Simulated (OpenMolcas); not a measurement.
**Multiconfigurational calculation for V²⁺**

V²⁺, among 6 point charges of −1 e at 1.68 Å, octahedron (Oh), whose field is part of the energies. Computed at this level: state-averaged CASSCF, active space 3 electrons in the shell 3d, basis ANO-RCC-VDZP, DKH2 scalar Hamiltonian, spin-orbit coupling by RASSI with atomic mean-field integrals (OpenMolcas).

**Log (extracts)**
```
--- SEWARD ---
Basis set label: V.ANO-RCC...5S4P2D1F.

      Electronic valence basis set:
      ------------------
      Associated Effective Charge  23.000000 au
      Associated Actual Charge     23.000000 au
      Nuclear Model: Point charge

      Shell  nPrim  nBasis  Cartesian Spherical Contaminant
         s      21       5        X
         p      15       4        X
         d      10       2                 X
         f       6       1                 X
                  Relativistic Douglas-Kroll-Hess integrals:
                    - DKH order of Hamiltonian: 2
                    - DKH order of Properties : 0
                  Atomic mean-field integrals
--- RASSCF ---
Wave function specifications:
      -----------------------------

      Number of closed shell electrons          18
      Number of electrons in active shells       3
      Max number of holes in RAS1 space          0
      Max nr of electrons in RAS3 space          0
      Number of inactive orbitals                9
      Number of active orbitals                  5
      Number of secondary orbitals              20
      Spin quantum number                      1.5
      State symmetry                             1
Orbital specifications:
      -----------------------

      Symmetry species                           1   2
                                                ag  au
      Frozen orbitals                            0   0
      Inactive orbitals                          3   6
      Active orbitals                            5   0
      RAS1 orbitals                              0   0
      RAS2 orbitals                              5   0
      RAS3 orbitals                              0   0
      Secondary orbitals                         7  13
      Deleted orbitals                           0   0
      Number of basis functions                 15  19
      Number of CSFs                            10
      Number of root(s) required                10
      Iter CI   SX   CI       RASSCF       Energy    max ROT     max BLB   max BLB  Level Ln srch  Step   QN
          iter iter root      energy       change     param      element    value   shift minimum  type update
 Nr of preliminary CI iterations:   1
        1   1    6    0  -951.17241571    0.00E+00  -8.36E-02    6  12 2 -1.24E-01*  0.84   0.00    SX    NO
        2   1    6    0  -951.19914304   -2.67E-02*  2.50E-02    4  10 2  3.34E-02*  0.92   0.00    SX    NO
        3   1    5    0  -951.20162295   -2.48E-03*  1.52E-02    8  15 1  1.40E-02*  0.92   0.00    SX    NO
        4   1    5    0  -951.20237355   -7.51E-04* -8.55E-03    6  13 1  7.87E-03*  0.92   0.00    SX    NO
        5   1    5    0  -951.20261689   -2.43E-04* -1.11E-02    6  13 1  4.48E-03*  0.92   2.34    LS   YES
        6   1    4    0  -951.20273605   -1.19E-04* -8.74E-04    6  12 2 -1.37E-03*  0.93   1.03    QN   YES
        7   1    4    0  -951.20273979   -3.74E-06* -8.77E-04    4  10 2 -7.05E-04*  0.93   2.01    LS   YES
        8   1    4    0  -951.20274104   -1.26E-06* -3.81E-04    3   9 1  2.29E-04*  0.93   1.00    QN   YES
        9   1    4    0  -951.20274128   -2.39E-07* -5.66E-05    5   8 2  1.23E-04*  0.92   1.23    QN   YES
       10   1    4    0  -951.20274130   -2.14E-08*  1.15E-05    6   9 2  3.93E-05   0.92   1.23    QN   YES
       11   1    3    0  -951.20274131   -1.83E-09   5.16E-06    6   9 2  5.49E-06   0.92   1.13    QN   YES
      Convergence after 11 iterations
       12   1    3    0  -951.20274131   -6.41E-11   5.16E-06    3   9 1 -1.73E-06   0.92   1.13    QN   YES
      Natural orbitals and occupation numbers for root  1
      sym 1:   1.000000   1.000000  -0.000000   1.000000   0.000000
      Natural orbitals and occupation numbers for root  2
      sym 1:   1.000000   0.247278   0.752722   0.752722   0.247278
      Natural orbitals and occupation numbers for root  3
      sym 1:   1.000000   0.877589   0.877589   0.122411   0.122411
::    RASSCF root number  1 Total energy:   -951.27284630
::    RASSCF root number  2 Total energy:   -951.23113414
::    RASSCF root number  3 Total energy:   -951.23113414
::    RASSCF root number  4 Total energy:   -951.23113414
::    RASSCF root number  5 Total energy:   -951.20168563
::    RASSCF root number  6 Total energy:   -951.20168563
::    RASSCF root number  7 Total energy:   -951.20168563
::    RASSCF root number  8 Total energy:   -951.15203581
::    RASSCF root number  9 Total energy:   -951.15203581
::    RASSCF root number 10 Total energy:   -951.15203581
--- RASSCF ---
Wave function specifications:
      -----------------------------

      Number of closed shell electrons          18
      Number of electrons in active shells       3
      Max number of holes in RAS1 space          0
      Max nr of electrons in RAS3 space          0
      Number of inactive orbitals                9
      Number of active orbitals                  5
      Number of secondary orbitals              20
      Spin quantum number                      0.5
      State symmetry                             1
Orbital specifications:
      -----------------------

      Symmetry species                           1   2
                                                ag  au
      Frozen orbitals                            0   0
      Inactive orbitals                          3   6
      Active orbitals                            5   0
      RAS1 orbitals                              0   0
      RAS2 orbitals                              5   0
      RAS3 orbitals                              0   0
      Secondary orbitals                         7  13
      Deleted orbitals                           0   0
      Number of basis functions                 15  19
      Number of CSFs                            40
      Number of root(s) required                40
      Iter CI   SX   CI       RASSCF       Energy    max ROT     max BLB   max BLB  Level Ln srch  Step   QN
          iter iter root      energy       change     param      element    value   shift minimum  type update
 Nr of preliminary CI iterations:   1
        1   1    3    0  -951.11107109    0.00E+00   1.16E-02    8  15 1 -9.87E-03*  0.91   0.00    SX    NO
        2   1    5    0  -951.11208426   -1.01E-03* -4.02E-03    6  12 2 -1.03E-02*  0.89   0.00    SX    NO
        3   1    5    0  -951.11229506   -2.11E-04*  2.08E-03    6  12 2 -4.79E-03*  0.89   0.00    SX    NO
        4   1    5    0  -951.11235030   -5.52E-05* -1.05E-03    6  12 2 -2.42E-03*  0.89   0.00    SX    NO
        5   1    5    0  -951.11236485   -1.45E-05* -1.10E-03    6  12 2 -1.22E-03*  0.89   2.05    LS   YES
        6   1    4    0  -951.11237005   -5.21E-06* -2.02E-05    6   9 2  1.09E-04*  0.89   1.01    QN   YES
        7   1    4    0  -951.11237006   -1.13E-08* -1.30E-05    6   9 2  4.11E-05   0.89   1.67    QN   YES
        8   1    3    0  -951.11237007   -2.40E-09  -2.36E-06    8  15 1  1.87E-06   0.89   1.02    QN   YES
      Convergence after  8 iterations
        9   1    3    0  -951.11237007   -4.43E-11  -2.36E-06    6   9 2 -1.42E-06   0.89   1.02    QN   YES
      Natural orbitals and occupation numbers for root  1
      sym 1:   1.010047   0.954780   0.015148   0.967738   0.052287
      Natural orbitals and occupation numbers for root  2
      sym 1:   1.000263   0.944996   0.052287   0.987306   0.015148
      Natural orbitals and occupation numbers for root  3
      sym 1:   0.989914   0.945354   0.022664   0.987513   0.054554
::    RASSCF root number  1 Total energy:   -951.20152762
::    RASSCF root number  2 Total energy:   -951.20152762
::    RASSCF root number  3 Total energy:   -951.19762659
::    RASSCF root number  4 Total energy:   -951.19762659
::    RASSCF root number  5 Total energy:   -951.19762659
::    RASSCF root number  6 Total energy:   -951.17452574
::    RASSCF root number  7 Total energy:   -951.17452573
::    RASSCF root number  8 Total energy:   -951.17452573
::    RASSCF root number  9 Total energy:   -951.17074397
::    RASSCF root number 10 Total energy:   -951.15551344
::    RASSCF root number 11 Total energy:   -951.15551344
::    RASSCF root number 12 Total energy:   -951.15551344
::    RASSCF root number 13 Total energy:   -951.15437274
::    RASSCF root number 14 Total energy:   -951.15437274
::    RASSCF root number 15 Total energy:   -951.15437274
::    RASSCF root number 16 Total energy:   -951.14741489
::    RASSCF root number 17 Total energy:   -951.14741489
::    RASSCF root number 18 Total energy:   -951.12888096
::    RASSCF root number 19 Total energy:   -951.12888096
::    RASSCF root number 20 Total energy:   -951.12888096
::    RASSCF root number 21 Total energy:   -951.10822802
::    RASSCF root number 22 Total energy:   -951.10822802
::    RASSCF root number 23 Total energy:   -951.10822802
::    RASSCF root number 24 Total energy:   -951.10477341
::    RASSCF root number 25 Total energy:   -951.10477341
::    RASSCF root number 26 Total energy:   -951.10477341
::    RASSCF root number 27 Total energy:   -951.08802363
::    RASSCF root number 28 Total energy:   -951.08249420
::    RASSCF root number 29 Total energy:   -951.08249420
::    RASSCF root number 30 Total energy:   -951.08249420
--- RASSI ---
SPIN-FREE ENERGIES:
  (Shifted by EMIN (a.u.) =       -951.2728462963)

 SF State       Relative EMIN(au)   Rel lowest level(eV)    D:o, cm**(-1)      L_eff

     1             0.0000000000        0.0000000000              0.0000         3.0
     2             0.0417121524        1.1350454890           9154.7593         3.0
     3             0.0417121524        1.1350454890           9154.7593         3.0
     4             0.0417121524        1.1350454890           9154.7593         3.0
     5             0.0711606616        1.9363802481          15617.9600         2.8
     6             0.0711606616        1.9363802481          15617.9600         2.8
     7             0.0711606616        1.9363802481          15617.9600         2.8
    11             0.0713186738        1.9406799791          15652.6396         3.9
    12             0.0713186738        1.9406799791          15652.6396         3.9
    13             0.0752197073        2.0468325089          16508.8175         4.0
    14             0.0752197073        2.0468325089          16508.8175         4.0
    15             0.0752197073        2.0468325089          16508.8175         4.0
    16             0.0983205613        2.6754387685          21578.8689         3.6
    17             0.0983205613        2.6754387685          21578.8689         3.6
    18             0.0983205613        2.6754387685          21578.8689         3.6
    19             0.1021023217        2.7783457137          22408.8694         4.0
    20             0.1173328568        3.1927896847          25751.5855         4.4
    21             0.1173328568        3.1927896847          25751.5855         4.4
    22             0.1173328568        3.1927896847          25751.5855         4.4
    23             0.1184735609        3.2238298257          26001.9411         4.0
    24             0.1184735609        3.2238298257          26001.9411         4.0
    25             0.1184735609        3.2238298257          26001.9411         4.0
     8             0.1208104850        3.2874207693          26514.8367         1.4
     9             0.1208104850        3.2874207693          26514.8367         1.4
    10             0.1208104850        3.2874207693          26514.8367         1.4
    26             0.1254314081        3.4131624931          27529.0121         3.8
    27             0.1254314081        3.4131624931          27529.0121         3.8
    28             0.1439653327        3.9174962745          31596.7383         3.5
    29             0.1439653327        3.9174962745          31596.7383         3.5
    30             0.1439653327        3.9174962745          31596.7383         3.5
    31             0.1646182756        4.4794914793          36129.5353         4.7
    32             0.1646182756        4.4794914793          36129.5353         4.7
    33             0.1646182756        4.4794914793          36129.5353         4.7
    34             0.1680728877        4.5734962638          36887.7351         3.1
    35             0.1680728877        4.5734962638          36887.7351         3.1
    36             0.1680728877        4.5734962638          36887.7351         3.1
    37             0.1848226615        5.0292808300          40563.8855         3.0
    38             0.1903520951        5.1797443822          41777.4559         3.2
    39             0.1903520951        5.1797443822          41777.4559         3.2
    40             0.1903520951        5.1797443822          41777.4559         3.2
Eigenvalues of complex Hamiltonian:
   -----------------------------------
  (Shifted by EMIN (a.u.) =       -951.2728462963)

 SO State       Relative EMIN(au)   Rel lowest level(eV)    D:o, cm**(-1)     J-value

     1            -0.0000388537        0.0000000000              0.0000         2.7
     2            -0.0000388537        0.0000000000              0.0000         2.7
     3            -0.0000388537        0.0000000000              0.0000         2.8
     4            -0.0000388537        0.0000000000              0.0000         2.7
     5             0.0413936784        1.1274366327           9093.3897         2.5
     6             0.0413936784        1.1274366327           9093.3897         2.5
     7             0.0415746522        1.1323611800           9133.1089         2.6
     8             0.0415746522        1.1323611800           9133.1089         2.8
     9             0.0415746522        1.1323611800           9133.1089         2.6
    10             0.0415746522        1.1323611800           9133.1089         2.8
    11             0.0418247369        1.1391663329           9187.9961         3.1
    12             0.0418247369        1.1391663329           9187.9961         3.0
    13             0.0418247369        1.1391663329           9187.9961         2.7
    14             0.0418247369        1.1391663329           9187.9961         2.7
    15             0.0418753349        1.1405431743           9199.1011         2.9
    16             0.0418753349        1.1405431743           9199.1011         2.9
    17             0.0706760723        1.9242511628          15520.1323         2.2
    18             0.0706760723        1.9242511628          15520.1323         2.2
    19             0.0706802057        1.9243636397          15521.0395         2.4
    20             0.0706802057        1.9243636397          15521.0395         2.4
    21             0.0706802057        1.9243636397          15521.0395         2.3
    22             0.0706802057        1.9243636397          15521.0395         2.3
    23             0.0712979826        1.9411742047          15656.6258         3.1
    24             0.0712979826        1.9411742047          15656.6258         2.9
    25             0.0712979826        1.9411742047          15656.6258         2.9
    26             0.0712979826        1.9411742047          15656.6258         2.7
    27             0.0713373629        1.9422457981          15665.2688         3.1
    28             0.0713373629        1.9422457981          15665.2688         3.1
    29             0.0713373629        1.9422457981          15665.2688         3.1
    30             0.0713373629        1.9422457981          15665.2688         3.1
    31             0.0718236420        1.9554781267          15771.9947         3.2
    32             0.0718236420        1.9554781267          15771.9947         3.2
    33             0.0752555434        2.0488649198          16525.2100         3.2
    34             0.0752555434        2.0488649198          16525.2100         3.2
    35             0.0752555434        2.0488649198          16525.2100         3.5
    36             0.0752555434        2.0488649198          16525.2100         3.5
    37             0.0755088444        2.0557575925          16580.8032         3.0
    38             0.0755088444        2.0557575925          16580.8032         3.0
    39             0.0981998691        2.6732118285          21560.9075         2.9
    40             0.0981998691        2.6732118285          21560.9075         2.9
    41             0.0981998691        2.6732118285          21560.9075         2.8
Weights of the five most important spin-orbit-free states for each spin-orbit state.

 SO State  Total energy (au)           Spin-free states, spin, and weights
 -------------------------------------------------------------------------------------------------------
    1        -0.000039       1 1.5  0.9992    2 1.5  0.0003    4 1.5  0.0002    3 1.5  0.0001   18 0.5  0.0000
    2        -0.000039       1 1.5  0.9992    3 1.5  0.0002    4 1.5  0.0002    2 1.5  0.0002   16 0.5  0.0000
    3        -0.000039       1 1.5  0.9992    3 1.5  0.0003    4 1.5  0.0002    2 1.5  0.0002   16 0.5  0.0000
    4        -0.000039       1 1.5  0.9992    4 1.5  0.0003    3 1.5  0.0002    2 1.5  0.0002   16 0.5  0.0000
    5         0.041394       3 1.5  0.3332    2 1.5  0.3332    4 1.5  0.3332    6 1.5  0.0001    5 1.5  0.0001
    6         0.041394       2 1.5  0.3332    3 1.5  0.3332    4 1.5  0.3332    6 1.5  0.0001    5 1.5  0.0001
    7         0.041575       4 1.5  0.5298    2 1.5  0.2824    3 1.5  0.1861    1 1.5  0.0006    7 1.5  0.0003
    8         0.041575       3 1.5  0.5758    2 1.5  0.2493    4 1.5  0.1733    1 1.5  0.0006    5 1.5  0.0003
    9         0.041575       2 1.5  0.5047    4 1.5  0.3696    3 1.5  0.1241    1 1.5  0.0006    7 1.5  0.0002
   10         0.041575       3 1.5  0.4451    2 1.5  0.2948    4 1.5  0.2584    1 1.5  0.0006    5 1.5  0.0002
   11         0.041825       4 1.5  0.4993    2 1.5  0.2675    3 1.5  0.2311   11 0.5  0.0009    5 1.5  0.0004
   12         0.041825       4 1.5  0.4162    3 1.5  0.3218    2 1.5  0.2599   11 0.5  0.0007    6 1.5  0.0005
```

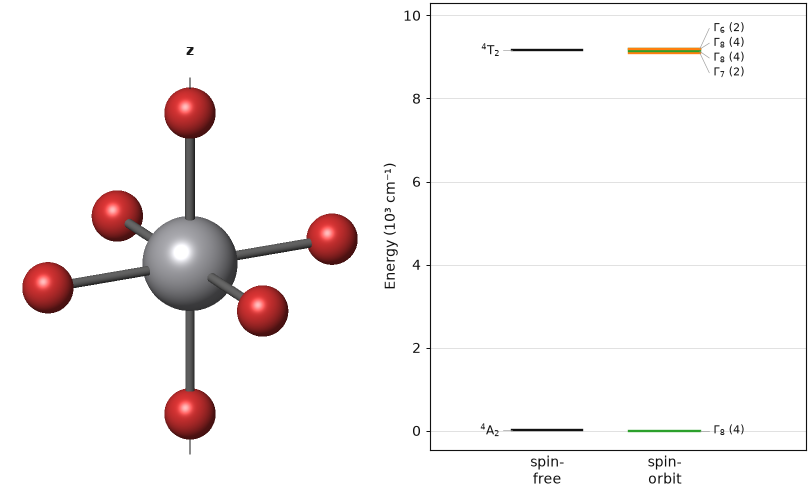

*V²⁺ (3d³) among 6 point charges of −1 e at 1.68 Å, arranged as: octahedron (Oh), with its levels. Labels give the representation in O, Td, D4 or D3 as the site allows (double group for half-integer spin) where it could be assigned and, in brackets, the degeneracy; spin-free states, where drawn, share the zero of the spin-orbit levels.*

The ground level is Γ₈, 4-fold degenerate, 100 % from states of spin multiplicity 4. The next level lies at 9,090 cm⁻¹ (Γ₇). The lowest spin-free state is ⁴A₂, from the free-ion F term; of the same spin there follows at 9,150 cm⁻¹ (⁴T₂) above it.

**Input file**
```
&GATEWAY
Coord
1

V 0.0 0.0 0.0
Basis=ANO-RCC-VDZP
Group=XYZ
NoMove
AngMom=0.0 0.0 0.0
AMFI
XField
3 Angstrom 0
1.680000 0.000000 0.000000 -1.000000
0.000000 1.680000 0.000000 -1.000000
0.000000 0.000000 1.680000 -1.000000
&SEWARD
&RASSCF
FileOrb=start.orb
Symmetry=1
Spin=4
nActEl=3 0 0
Inactive=3 6
Ras2=5 0
CIRoot=10 10 1
SDav=10
CIMx=300
Iter=120 100
PrWF=0.3
OrbListing=Nothing
MaxOrb=0
>>> COPY $Project.JobIph JOB001
&RASSCF
FileOrb=start.orb
Symmetry=1
Spin=2
nActEl=3 0 0
Inactive=3 6
Ras2=5 0
CIRoot=40 40 1
SDav=40
CIMx=300
Iter=120 100
PrWF=0.3
OrbListing=Nothing
MaxOrb=0
>>> COPY $Project.JobIph JOB002
&RASSI
NrOfJobIphs=2 10 40
1 2 3 4 5 6 7 8 9 10
1 2 3 4 5 6 7 8 9 10 11 12 13 14 15 16 17 18 19 20 21 22 23 24 25 26 27
28 29 30 31 32 33 34 35 36 37 38 39 40
IphNames
JOB001
JOB002
EJob
SpinOrbit
DIPRint=1.0
SOCoupling=1000.0
Subsets=2
Property=9
'ANGMOM' 1 'ANGMOM' 2 'ANGMOM' 3 'MLTPL  1' 1 'MLTPL  1' 2 'MLTPL  1' 3
'AMFI' 1 'AMFI' 2 'AMFI' 3
SOProperty=3
'ANGMOM' 1 'ANGMOM' 2 'ANGMOM' 3
```

The file start.orb holds starting orbitals from an earlier step. A driver script formed the levels outside the program, from RASSI's spin-orbit matrix and the active-space energies, averaged over the components of each term or state.

Command:
```bash
OMP_NUM_THREADS=1 MOLCAS_MEM=1689 MOLCAS_PROJECT=a pymolcas a.inp > a.log  # once for each step of the input, in one work folder
```

**Summary**

```tsv
quantity	value
outcome	converged
energy of the lowest spin-free term	−951.27285 hartree
energy of the lowest spin-orbit level	−951.27289 hartree
largest spread among components of a term	0.0 cm⁻¹
hardware	1 thread of Arm Neoverse V2, 24 GiB of memory available, shared host
wall time	8.7 s
```

**Remarks**

Without dynamic correlation the splittings between terms come out too large, often by 20 to 50 %. Caveats: point charges lack covalency, field too small at true ligand charges.
